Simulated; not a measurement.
**N₂H₃ (quartet): one geometry, many settings at distance N1–H4 along a hydrogen transfer = 1.012 Å**

Aim: run N₂H₃ (quartet) at one geometry under a spread of methods and options, and see what each costs and gives.

Method: the settings change from run to run; program: unnamed code, Gaussian basis.

7 further runs of the same task are left out: 6 that didn't finish, 1 set aside as unsound or not needed.

### 1 The system

The geometry derives from fragments relaxed apart (PBE0/def2-TZVP) and kept rigid, so it is no stationary point. A hydrogen atom is moved between rigid fragments.

5 atoms, charge 0, spin multiplicity 4.

Atoms are counted from 1 here; the program's logs count them from 0.

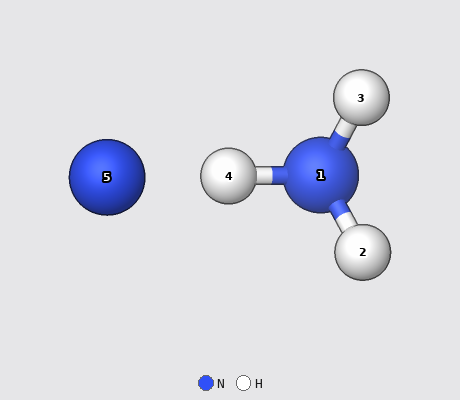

The geometry (nitrogen blue, hydrogen white); atoms are numbered from 1 in the order of the file.

### 2 NEVPT4(SD)(5,8)/6-31G

Input file in.yaml:

```yaml
crystal:
  periodic: [false, false, false]
  atoms:
    - {symbol: N, position_ang: [-1.073194, -0.018366, -0.028586]}
    - {symbol: H, position_ang: [-1.370474, 0.949467, -0.028586]}
    - {symbol: H, position_ang: [-1.370473, -0.420665, 0.851673]}
    - {symbol: H, position_ang: [-0.060733, -0.018366, -0.028587]}
    - {symbol: N, position_ang: [1.274806, -0.018365, -0.028587]}
basis:
  gaussian: {orbitals: 6-31G}
magnetization: {spin_polarized: false, initial_magnetization: 3}
correlation: {method: fic_nevpt4_sd, electrons: valence, active_space: {window: {electrons: 5, orbitals: 8}}}
```

Started as:

```
$ dft run in.yaml --threads 1 --pin off --events-out ev --progress --plain --max-ram 2393MiB
```

What it wrote:

```text
Functional definition: HF
  name "HF"
  cite "Fock, Z. Phys. 61, 126 (1930) doi:10.1007/BF01340294"
  parent pbe
  exchange = exact_x
  correlation = 0
360 factors; integrals over basis functions are off by at most 2.3e-4 eV
mean field evaluation 1: about -3004.0367 eV, gradient 2.7e1 eV
mean field evaluation 2: about -3004.0602 eV, gradient 2.7e1 eV
mean field evaluation 4: about -3006.3541 eV, gradient 4.3e0 eV
mean field evaluation 8: about -3006.4591 eV, gradient 6.1e-1 eV
mean field evaluation 16: about -3006.4628 eV, gradient 1.4e-6 eV
mean field -3006.46277930 eV, -110.4854692854 hartree, gradient 1.4e-6 eV, S^2 3.750000; 0 other end points of the search recorded, 0 dependent functions left out
reference -3006.46277930 eV, -110.4854692854 hartree; 10, 7 occupied and 14, 17 virtual orbitals, 360 factors
state -3007.46152035 eV, -110.5221723422 hartree
state -3007.46152035 eV, -110.5221723422 hartree; corrected -3011.14910950 eV, -110.6576887441 hartree
state -3007.31437616 eV, -110.5167648931 hartree
state -3007.31437616 eV, -110.5167648931 hartree; corrected -3011.15431380 eV, -110.6578799985 hartree
state -3007.31437616 eV, -110.5167648931 hartree; corrected -3011.15431380 eV, -110.6578799985 hartree
WARN: the results are in doubt because another end's mean lies 0.147 eV lower, and its corrected mean 0.005 eV higher
Total energy: -3011.15431380 eV, -110.6578799985 hartree
In doubt: another end's mean lies 0.147 eV lower, and its corrected mean 0.005 eV higher
```

It took 3.3 s on 1 thread of Arm Neoverse V2, shared host.

From the report: 300 determinants; active occupations 1.98, 1.00, 1.00, 1.00, 0.02, 0.00, 0.00, 0.00. The program marks this result as in doubt; its last lines say why.

### 3 BCCD(T) on ROHF/def2-mTZVP

in.yaml, as its differences from that of step 2:

```diff
@@ -9,4 +9,6 @@
 basis:
-  gaussian: {orbitals: 6-31G}
+  gaussian: {orbitals: def2-mTZVP}
 magnetization: {spin_polarized: false, initial_magnetization: 3}
-correlation: {method: fic_nevpt4_sd, electrons: valence, active_space: {window: {electrons: 5, orbitals: 8}}}
+correlation: {method: bccd_t, electrons: outside_noble_gas}
+scf: {lower_state_search: off}
+output: {forces: true}
```

The command is unchanged.

What it wrote:

```text
Functional definition: HF
  name "HF"
  cite "Fock, Z. Phys. 61, 126 (1930) doi:10.1007/BF01340294"
  parent pbe
  exchange = exact_x
  correlation = 0
these checks for a lower state are left out or cut short: starts, cluster_reference, orbital_swaps, neighbouring_geometries, increment
417 factors; integrals over basis functions are off by at most 1.0e-3 eV
mean field evaluation 1: about -3005.0904 eV, gradient 3.2e1 eV
mean field evaluation 2: about -3005.1309 eV, gradient 3.2e1 eV
mean field evaluation 4: about -3008.0769 eV, gradient 5.0e0 eV
mean field evaluation 8: about -3008.2248 eV, gradient 7.1e-1 eV
mean field -3008.22933625 eV, -110.5503890562 hartree, gradient 5.3e-6 eV, S^2 3.750000; 0 other end points of the search recorded, 0 dependent functions left out
2 core orbitals not correlated: weight in the atoms' cores, before any rotation towards them, 1.000 or more for the frozen orbitals, at most 0.000 for the correlated occupied ones
reference -3008.22933625 eV, -110.5503890562 hartree; 8, 5 occupied and 37, 40 virtual orbitals, 417 factors
second order -7.35068288 eV of doubles, -0.09228134 eV of singles
cycle   1  -8.01314317 eV  change   -5.7e-1 eV  update   6.1e-2
cycle   2  -8.24154149 eV  change   -2.3e-1 eV  update   2.2e-2
cycle   3  -8.27669306 eV  change   -3.5e-2 eV  update   1.3e-2
cycle   4  -8.27293981 eV  change    3.8e-3 eV  update   7.4e-3
cycle   5  -8.27041827 eV  change    2.5e-3 eV  update   4.0e-3
cycle   6  -8.26828414 eV  change    2.1e-3 eV  update   1.7e-3
cycle   7  -8.26860309 eV  change   -3.2e-4 eV  update   7.5e-4
cycle   8  -8.26849797 eV  change    1.1e-4 eV  update   3.6e-4
cycle   9  -8.26859020 eV  change   -9.2e-5 eV  update   1.3e-4
cycle  10  -8.26859010 eV  change    1.0e-7 eV  update   5.3e-5
cycle  11  -8.26861904 eV  change   -2.9e-5 eV  update   2.5e-5
cycle  12  -8.26861176 eV  change    7.3e-6 eV  update   1.2e-5
cycle  13  -8.26861358 eV  change   -1.8e-6 eV  update   6.6e-6
cycle  14  -8.26861016 eV  change    3.4e-6 eV  update   2.8e-6
perturbative correction -0.19365088 eV, -0.0071165387 hartree
the calculation of the forces begins
mean field evaluation 16: about -3008.1606 eV, gradient 4.8e-1 eV
Total energy: -3016.69159729 eV, -110.8613714135 hartree
Atom 0 at    -1.073194    -0.018366    -0.028586 Å, force    -2.199174    -0.162440    -0.252838 eV/Å
Atom 1 at    -1.370474     0.949467    -0.028586 Å, force    -0.158124     0.348251    -0.000693 eV/Å
Atom 2 at    -1.370473    -0.420665     0.851673 Å, force    -0.158124    -0.145388     0.316452 eV/Å
Atom 3 at    -0.060733    -0.018366    -0.028587 Å, force    -1.303635    -0.049267    -0.076684 eV/Å
Atom 4 at     1.274806    -0.018365    -0.028587 Å, force     3.819057     0.008844     0.013763 eV/Å
Dipole moment:     0.088910     0.195291     0.303973 e Å
Checks for a lower state left out: starts, cluster_reference, orbital_swaps, neighbouring_geometries, increment
```

It took 5.5 s on 1 thread of Arm Neoverse V2, shared host.

From the report: correlation -8.4623 eV; largest double amplitude 0.04.

### 4 CASSCF(7,5)/6-31G*

in.yaml, as its differences from that of step 3:

```diff
@@ -9,6 +9,5 @@
 basis:
-  gaussian: {orbitals: def2-mTZVP}
+  gaussian: {orbitals: "6-31G*"}
 magnetization: {spin_polarized: false, initial_magnetization: 3}
-correlation: {method: bccd_t, electrons: outside_noble_gas}
-scf: {lower_state_search: off}
+correlation: {active_space: {window: {electrons: 7, orbitals: 5}}}
 output: {forces: true}
```

The command is unchanged.

What it wrote:

```text
Functional definition: HF
  name "HF"
  cite "Fock, Z. Phys. 61, 126 (1930) doi:10.1007/BF01340294"
  parent pbe
  exchange = exact_x
  correlation = 0
367 factors; integrals over basis functions are off by at most 8.6e-4 eV
mean field evaluation 1: about -3004.7106 eV, gradient 2.7e1 eV
mean field evaluation 2: about -3004.7252 eV, gradient 2.7e1 eV
mean field evaluation 4: about -3007.0102 eV, gradient 4.2e0 eV
mean field evaluation 8: about -3007.1109 eV, gradient 5.2e-1 eV
mean field -3007.11353284 eV, -110.5093840373 hartree, gradient 4.5e-6 eV, S^2 3.750000; 0 other end points of the search recorded, 0 dependent functions left out
reference -3007.11353284 eV, -110.5093840373 hartree; 10, 7 occupied and 26, 29 virtual orbitals, 367 factors
state -3007.11555499 eV, -110.5094583497 hartree
the calculation of the forces begins
Total energy: -3007.11555499 eV, -110.5094583497 hartree
Atom 0 at    -1.073194    -0.018366    -0.028586 Å, force    -1.364013     0.252330     0.392755 eV/Å
Atom 1 at    -1.370474     0.949467    -0.028586 Å, force     0.021154    -0.404910     0.018696 eV/Å
Atom 2 at    -1.370473    -0.420665     0.851673 Å, force     0.021153     0.185313    -0.360501 eV/Å
Atom 3 at    -0.060733    -0.018366    -0.028587 Å, force    -3.484090    -0.017627    -0.027433 eV/Å
Atom 4 at     1.274806    -0.018365    -0.028587 Å, force     4.805796    -0.015106    -0.023517 eV/Å
Dipole moment:     0.181923     0.196627     0.306052 e Å
```

Wall time 0.46 s (1 thread of Arm Neoverse V2, shared host).

From the report: 10 determinants; active occupations 2.00, 2.00, 1.00, 1.00, 1.00.

### 5 CISD/cc-pVDZ

in.yaml, as its differences from that of step 4:

```diff
@@ -9,5 +9,6 @@
 basis:
-  gaussian: {orbitals: "6-31G*"}
+  gaussian: {orbitals: cc-pVDZ}
 magnetization: {spin_polarized: false, initial_magnetization: 3}
-correlation: {active_space: {window: {electrons: 7, orbitals: 5}}}
+correlation: {active_space: {ras: {orbitals: [5, 3, 33], electrons: 13, max_holes: 2, max_particles: 2}, fixed_orbitals: true}}
+scf: {lower_state_search: off}
 output: {forces: true}
```

The command is unchanged.

What it wrote:

```text
Functional definition: HF
  name "HF"
  cite "Fock, Z. Phys. 61, 126 (1930) doi:10.1007/BF01340294"
  parent pbe
  exchange = exact_x
  correlation = 0
these checks for a lower state are left out or cut short: starts, cluster_reference, orbital_swaps, neighbouring_geometries, increment
402 factors; integrals over basis functions are off by at most 1.2e-3 eV
mean field evaluation 1: about -3005.0773 eV, gradient 2.8e1 eV
mean field evaluation 2: about -3005.1113 eV, gradient 2.8e1 eV
mean field evaluation 4: about -3007.5222 eV, gradient 4.3e0 eV
mean field evaluation 8: about -3007.6350 eV, gradient 5.9e-1 eV
mean field evaluation 16: about -3007.6384 eV, gradient 1.3e-6 eV
mean field -3007.63839189 eV, -110.5286722515 hartree, gradient 1.3e-6 eV, S^2 3.750000; 0 other end points of the search recorded, 0 dependent functions left out
reference -3007.63839189 eV, -110.5286722515 hartree; 10, 7 occupied and 33, 36 virtual orbitals, 402 factors
state -3015.38517572 eV, -110.8133613061 hartree
the calculation of the forces begins
Total energy: -3015.38517572 eV, -110.8133613061 hartree
Atom 0 at    -1.073194    -0.018366    -0.028586 Å, force    -2.116194    -0.334791    -0.521103 eV/Å
Atom 1 at    -1.370474     0.949467    -0.028586 Å, force    -0.063083     0.293454     0.133126 eV/Å
Atom 2 at    -1.370473    -0.420665     0.851673 Å, force    -0.063083    -0.000899     0.322237 eV/Å
Atom 3 at    -0.060733    -0.018366    -0.028587 Å, force    -1.591843     0.035845     0.055795 eV/Å
Atom 4 at     1.274806    -0.018365    -0.028587 Å, force     3.834203     0.006391     0.009945 eV/Å
Dipole moment:     0.119326     0.168362     0.262057 e Å
Checks for a lower state left out: starts, cluster_reference, orbital_swaps, neighbouring_geometries, increment
```

Wall time 15 s (1 thread of Arm Neoverse V2, shared host).

From the report: 180,876 determinants.

### 6 All runs side by side

 † marks a result that the program doubts.

```csv
level,correlated,functions,energy (eV),time
"NEVPT4(SD)(5,8)/6-31G †",valence,24,-3011.1543,3.3 s
BCCD(T) on ROHF/def2-mTZVP,outside noble gas,47,-3016.6916,5.5 s
"CASSCF(7,5)/6-31G*",,36,-3007.1156,0.46 s
CISD/cc-pVDZ,valence,43,-3015.3852,15 s
```

### 7 Summary of results

```
quantity                       value
    runs                           4
quickest  CASSCF(7,5)/6-31G*, 0.46 s
 slowest          CISD/cc-pVDZ, 15 s
```

What this shows: Total energies in different bases, with other cores or another treatment of relativity can't be set against each other. CISD/cc-pVDZ took 32 times as long as CASSCF(7,5)/6-31G*; the jobs differ in more than the method.
